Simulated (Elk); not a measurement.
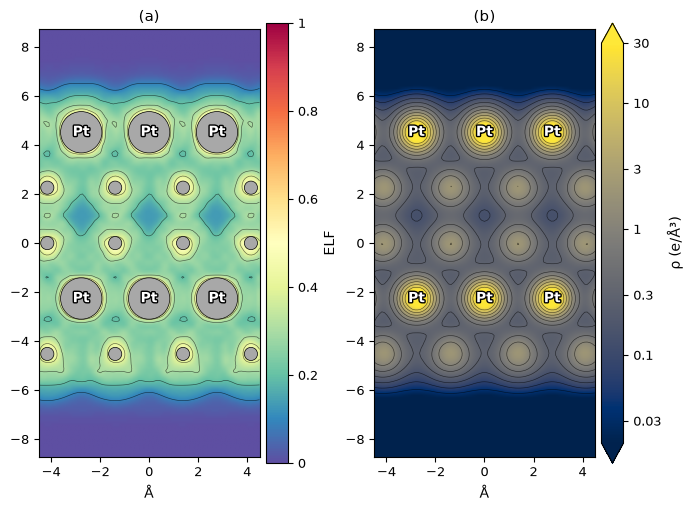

Figure 1: Pt (slab). (a) ELF; (b) total electron density on the (100) plane of the calculation cell, a cut from vacuum to vacuum. Grey discs cover the atomic cores in the ELF map.

Not relaxed (largest force 0.6 eV/Å).

Computed with Kohn-Sham DFT of a periodic cell, PBE, APW+lo (Elk 11.2.3 (patched build)).

Read the bonding off the picture.

Answer. The plane passes through Pt nuclei.
Atoms just off the plane (Pt, 0.8 Å away) can leave unmarked features too.
Pt–Pt (2.77 Å): ρ at the midpoint is about 0.37 e/Å³; the ELF is about 0.30 at the midpoint: no shared electron pair shows on this line.
The density dies away to nearly zero in the vacuum.

The PBE single point behind this (5 atoms in its input) needed 57 s on 8 threads of Arm Neoverse V2. Launch command: `OMP_NUM_THREADS=8 elk`. The host was shared with other jobs, which can slow a run.
